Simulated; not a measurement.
# Which magnetic order has the lowest energy in SrMn₂P₂?

SrMn₂P₂ in the trigonal space group P3̄m1, a = 3.852 Å and c = 7.126 Å. Several collinear patterns were run to self-consistency, and a Heisenberg model was made from the exchange couplings of one of them. Level: PBEsol.

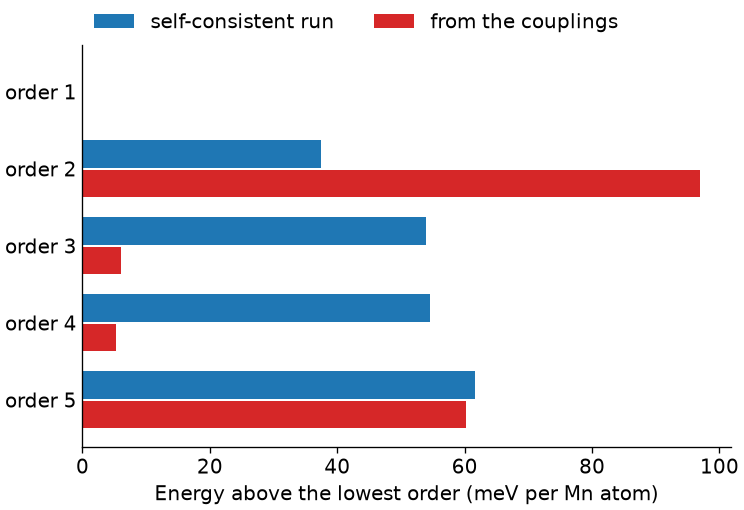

The table tells how many Mn neighbours at a given distance are antiparallel, for the strongest couplings that tell these orders apart (J in meV). Turning one neighbour from parallel to antiparallel adds 2J to the energy per atom. Other couplings, not listed, change the energies by up to 4.16 meV.

| order | of 3 at 2.74 Å (J = −18.2) | of 6 at 3.85 Å (J = −2.31) | of 3 at 4.73 Å (J = 3.48) | of 3 at 5.96 Å (J = −0.92) | of 6 at 6.10 Å (J = −0.73) | self-consistent (meV) | from couplings (meV) |
| --- | --- | --- | --- | --- | --- | --- | --- |
| order 1 | 3 | 0 | 3 | 3 | 6 | 0.00 | 0.00 |
| order 2 | 0 | 0 | 0 | 3 | 0 | 37.5 | 96.9 |
| order 3 | 2 | 4 | 0 | 2 | 4 | 53.9 | 6.07 |
| order 4 | 2 | 4 | 0 | 1 | 4 | 54.6 | 5.22 |
| order 5 | 1 | 4 | 3 | 2 | 2 | 61.6 | 60.2 |

Of the five collinear orders, order 1 is lowest, 37.5 meV under order 2. By the couplings that comes mainly from the neighbours at 2.74 Å, of which 3 point the other way in order 1 and none in order 2. Order 5 costs the most, 61.6 meV. Other patterns weren't tried. A model of fixed couplings doesn't carry over well here: taken from small rotations in the lowest state, they are off by up to 59.4 meV, and they change the sequence of the orders. The measured Néel temperature is about 53 K (arXiv:2105.02394); whether that order has the same pattern isn't checked here. The cell is a computed one from the Materials Project, not a measured one.

Wall times of the underlying runs (PBEsol, spin-polarised, SrMn2P2, cutoff 420 eV), all on 8 threads of Arm Neoverse V1, shared host:

| run | atoms | k-mesh | runs | wall time |
| --- | --- | --- | --- | --- |
| SCF | 5 | 14×14×6 | 1 | 14 s |
| SCF | 10 | 13×13×13 | 2 | 78 to 84 s each |
| SCF | 10 | 14×7×6 | 1 | 28 s |
| SCF | 10 | 14×14×3 | 1 | 7.8 s |
| SCF, exchange couplings and bands, from a saved state | 5 | 14×14×6 | 1 | 14 min |

Each time is that of one step. Some steps read the files of earlier runs, which need not all be listed here.
